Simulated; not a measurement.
# HgF: single points about a listed cell, part 2 of 2

How do energy, forces, pressure and gap of HgF change under further strains and shifts, distortions that keep the symmetry? Each case is one self-consistent run.

DFT PBE, scalar-relativistic, plane waves, PAW. Earlier steps stand in the parts before.

## 4. A change within the space group

What differs from the listed cell: strain xx, yy, zz, yz, xz, xy = +4.7, +4.7, +3.2, +0.0, +0.0, +0.0 %; atoms moved by 0.06 Å root mean square, at most 0.08 Å.

input.yaml reads:

```yaml
crystal:
  lattice:
    - [-1.9153146, 1.9153146, 5.622329]
    - [1.9153146, -1.9153146, 5.622329]
    - [1.9153146, 1.9153146, -5.622329]
  atoms:
    - { symbol: Hg, position: [0.1186721479, 0.1186721479, 0.0] }
    - { symbol: Hg, position: [0.8813278521, 0.8813278521, 0.0] }
    - { symbol: F, position: [0.3216812482, 0.3216812482, 0.0] }
    - { symbol: F, position: [0.6783187518, 0.6783187518, 0.0] }
basis:
  ecutwfc: 420
kpoints:
  mp_grid: { grid: [10, 10, 10] }
hamiltonian:
  xc: pbe
scf:
  occupations: { method: gaussian, width: 0.02 }
output:
  forces: true
  stress: true
  eigenvalues: true
  write_density: true
  write_potential: true
  elf: true
  volumetric_format: npy
```

On the command line:

```sh
$ dft run input.yaml --threads 1 --pin off --max-ram 1331MiB --backend cpu --events-out ev --progress --plain --runs-dir out
```

Output:

```text
Warning: RAYON_NUM_THREADS=1 ignored (pool sized by the plan → 1); use --threads N
Engine: dft, x86_64-unknown-linux-gnu
Pseudopotentials: kind: paw
Pseudopotential: Hg, paw, valence charge 20, recommended cutoff 420 eV (normal), Hg.paw
Pseudopotential: F, paw, valence charge 7, recommended cutoff 420 eV (normal), F.paw
Functional definition: PBE
  parameter kappa = 0.804
  parameter beta = 0.06672455060314922
  exchange = pbe_x(kappa = kappa, mu = beta*pi^2/3)
  correlation = pbe_c(beta = beta)
Crystal: 4 atoms, lattice volume = 82.500 Å³
Basis set: ecut = 420 eV, 1615 PW (Γ), exchange–correlation on 90×90×90 points (8 copies of the dense FFT grid, shifted against one another)
Bands: 33, of which v1, the nominal top of the filled ones, is band 27 counted from 1 (26 counted from 0)
Symmetry: 16 space group operations
Space group: I4/mmm (ITA 139), of the structure as read, at distance tolerance 4.4e-5 Å
k-points: 102 of 1000
Non-local potential: Hg, projectors of the file, l = 0: 3, l = 1: 2, l = 2: 2, l = 3: 1
Non-local potential: F, projectors of the file, l = 0: 2, l = 1: 2, l = 2: 1
PAW form: soft (Blöchl's): semilocal exchange-correlation on the pseudo side does not see the compensation charge
PAW one-centre angular grid: Hg, 590 points (default); XC on 64 Gauss nodes
PAW one-centre angular grid: F, 110 points (default); XC on 64 Gauss nodes
Initial density: superposition of atomic densities (neutral atoms: chi_scale 0, normalization atom), corrected by the library's trained network
Initial wavefunctions: pseudopotential atomic-orbital guess
Functional: x = pbe(κ = 0.804, μ = 0.2195149727645171), c = pbe(β = 0.06672455060314922)
SCF iter   1: F=—  HF=-29242.752147 eV  |F-HF|=—  |Δ(HF+E_count)|=         —  Δρ=3.27e-3  dr2=5.73e-3  ethr=1.77e-3  ⟨swp⟩=6.0  Hψ=13158  notcnv=0
preconditioner: auto → Resta (q_TF=auto, 2.542 Å⁻¹)  ε∞=5.0  [insulator: Δε(μ)=1.078 eV  Ē_g=12.615 eV  σ=0.020 eV  W_gap=1.00  n_scr=24 (ndim 8)  ℏωp=25.2 eV  f_vac=0.144  D(μ)=0.00/eV (n_scr^D=0)  ε∞_Penn≈5.0]
SCF iter   2: F=—  HF=-29242.753782 eV  |F-HF|=—  |Δ(HF+E_count)|=   1.63e-3  Δρ=1.44e-3  dr2=1.28e-3  ethr=1.06e-5  ⟨swp⟩=2.9  Hψ=6495  notcnv=0  defer=154
SCF iter   3: F=—  HF=-29242.753663 eV  |F-HF|=—  |Δ(HF+E_count)|=   1.19e-4  Δρ=5.11e-4  dr2=2.49e-4  ethr=2.37e-6  ⟨swp⟩=2.0  Hψ=4945  notcnv=0  defer=154
SCF iter   4: F=—  HF=-29242.753646 eV  |F-HF|=—  |Δ(HF+E_count)|=   1.71e-5  Δρ=2.12e-4  dr2=4.38e-5  ethr=4.62e-7  ⟨swp⟩=2.0  Hψ=4711  notcnv=0  defer=154
SCF iter   5: F=—  HF=-29242.753745 eV  |F-HF|=—  |Δ(HF+E_count)|=   9.92e-5  Δρ=1.16e-4  dr2=9.38e-6  ethr=8.12e-8  ⟨swp⟩=2.0  Hψ=5150  notcnv=0  defer=154
SCF iter   6: F=—  HF=-29242.753745 eV  |F-HF|=—  |Δ(HF+E_count)|=   8.70e-8  Δρ=2.90e-5  dr2=7.51e-7  ethr=1.74e-8  ⟨swp⟩=2.0  Hψ=3902  notcnv=0  defer=154
SCF iter   7: F=-29242.753746 eV  HF=-29242.753745 eV  |F-HF|=5.31e-8  |Δ(HF+E_count)|=   6.63e-7  Δρ=6.23e-6  dr2=3.68e-8  ethr=1.85e-10  ⟨swp⟩=10.4  Hψ=22970  notcnv=0
SCF 1 converged in 7 iterations: F = -29242.753746 eV  dr2 = 3.68e-8
SCF converged after 7 iterations
Free energy (F): -29242.753746 eV
Harris-Foulkes:  -29242.753745 eV  (|F-HF|=5.31e-8)
Internal energy: -29242.753746 eV  (E = F + TS)
E sigma→0 (E₀):  -29242.753746 eV
Fermi energy:    6.711988 eV
--- Per-component energies (eV) ---
  E_band       = -1047.875973
  E_kinetic    = 1613.571889
  E_local      = -7268.849295  (includes V_loc(G=0)·N_el)
  E_nonlocal   = 295.261712
  E_hartree    = 3025.476393
  E_xc         = -596.656418
  E_vxc        = -723.811671  (∫ρ·V_xc dr)
  E_paw        = -20290.076917  (= ΣΔE_a)
  E_vpaw       = -1015.002789  (= ΣTr[D̂ρ^β])
  E_aug_tail   = 0.005834  (compensation charges beyond the density's cutoff)
  E_ewald      = -6021.486943
  E_smearing   = -0.000000  (= −TS)
  E_closure    = 0.000000  (closes the sum)
  Σ components = -29242.753746   (vs F -29242.753746, Δ=0.00e0)
--- Forces (eV/Å), atoms counted from 1 ---
  atom   1  Hg    -0.00000000    -0.00000000    -0.18455268
  atom   2  Hg     0.00000000    -0.00000000     0.18455268
  atom   3  F     -0.00000000     0.00000000    -0.59771060
  atom   4  F      0.00000000     0.00000000     0.59771060
  max |Σ_I F_I| component: 2.22e-16 eV/Å
--- Stress (GPa, compression-positive) ---
       -0.730691      -0.000000      -0.000000
       -0.000000      -0.730691       0.000000
       -0.000000       0.000000      -8.712939
  P = ⅓ Tr σ = -3.3914 GPa (-33.914 kbar)
--- Band table (eV; the first three rows and the last of 102) ---
  k-point 0: bands = ["-106.2687", "-106.2644", "-54.8625", "-54.7612", "-54.7076", "-54.7076", "-54.6992", "-54.6992", "-14.6656", "-14.4437", "0.2398", "1.5066", "1.5066", "1.6272", "1.7379", "1.8972", "1.8972", "2.0105", "2.1842", "2.2727", "3.1214", "3.2216", "3.9565", "4.2325", "4.2325", "4.3698", "4.3698", "9.2178", "12.0878", "15.6069", "15.6069", "18.3375", "18.3375"]
  k-point 1: bands = ["-106.2687", "-106.2644", "-54.8625", "-54.7612", "-54.7077", "-54.7077", "-54.6993", "-54.6993", "-14.6508", "-14.4495", "0.2560", "1.4526", "1.4847", "1.6728", "1.7052", "1.8381", "1.9280", "1.9344", "2.1856", "2.2577", "3.1182", "3.1414", "3.8129", "4.2219", "4.3691", "4.4177", "4.8840", "9.3331", "12.2257", "14.7707", "14.7836", "16.8233", "17.4738"]
  k-point 2: bands = ["-106.2687", "-106.2644", "-54.8624", "-54.7613", "-54.7081", "-54.7080", "-54.6996", "-54.6995", "-14.6132", "-14.4659", "0.2962", "1.2854", "1.4489", "1.6455", "1.7781", "1.7814", "1.7901", "2.0146", "2.1271", "2.2927", "3.0649", "3.1313", "3.9374", "4.1803", "4.3510", "4.7687", "5.5042", "9.6226", "12.4474", "13.4962", "13.8150", "15.6228", "15.9709"]
  k-point 101: bands = ["-106.2687", "-106.2644", "-54.8619", "-54.7619", "-54.7078", "-54.7078", "-54.6989", "-54.6989", "-14.6583", "-14.4484", "0.4534", "1.2191", "1.2191", "1.4032", "1.5504", "1.8178", "2.0578", "2.1355", "2.3871", "2.3871", "2.5299", "3.9808", "3.9808", "4.0541", "4.3827", "4.3827", "5.4548", "7.2410", "14.1335", "15.6386", "15.6386", "17.6409", "17.8422"]
```

Wall time 34 s (1 thread of an x86-64 CPU, shared host); peak memory 0.53 GiB.

Axes a, b and c in the maps are those of this run's conventional cell (a, b, c = 3.831, 3.831, 11.245 Å).

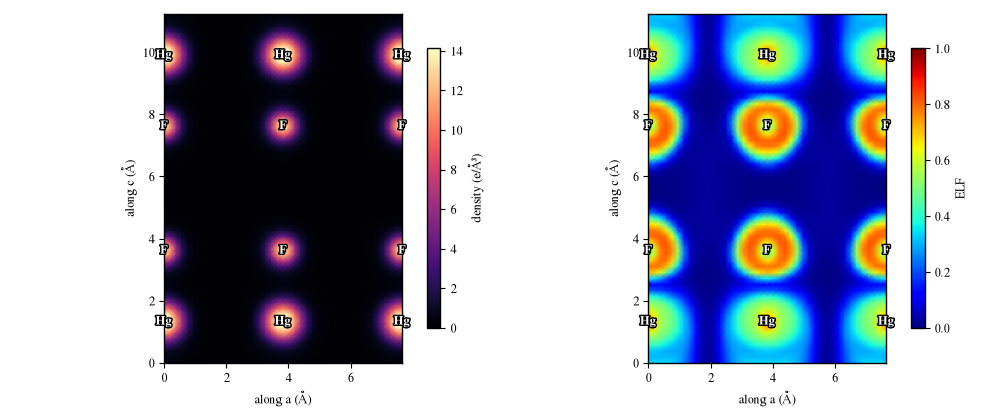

Density (left) and ELF (right) in a lattice plane of the grid's cell (edges 3.83 and 11.24 Å, at 0.000 of the third edge), which holds Hg and F. Only atoms in the plane are labelled; the density scale stops at 14.12 e/Å³. Both are smooth fields of the valence electrons: close to the nuclei they are not physical.

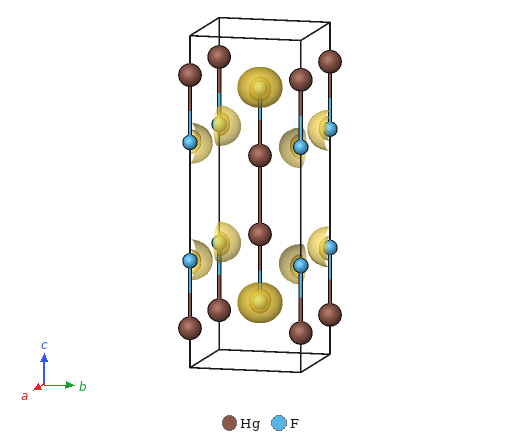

Surface of ELF = 0.76, drawn in one cell.

The highest ELF values outside the cores: 0.82 in the shell around F, 0.5 Å from F.

## 5. All points side by side

What follows sums up all 2 parts.

| step | case | energy (meV/atom) | pressure (GPa) | largest force (eV/Å) | gap on the mesh (eV) |
| --- | --- | --- | --- | --- | --- |
| 2 | a change within the space group | +0.0 | 5.4 | 4.67 | 1.51 |
| 3 | a change within a subgroup | -101.2 | 1.5 | 1.41 | 1.17 |
| 4 | a change within the space group | -115.4 | -3.4 | 0.60 | 1.06 |

Energies are counted from step 2, with the smearing taken to zero. 

In words: Among the distorted cells of the listed formula and level the largest force, 4.67 eV/Å, comes in step 2, shared by 2 atoms. Among the distorted cells of the listed formula and level the gap runs from 1.06 eV to 1.51 eV. Spin-orbit coupling is left out, which matters for the bands of Hg.

These are semilocal Kohn-Sham gaps, which aren't the measured quantity. Such gaps usually fall short of the measured ones; spin-orbit coupling, left out here, narrows gaps with Hg, so the two errors partly cancel.
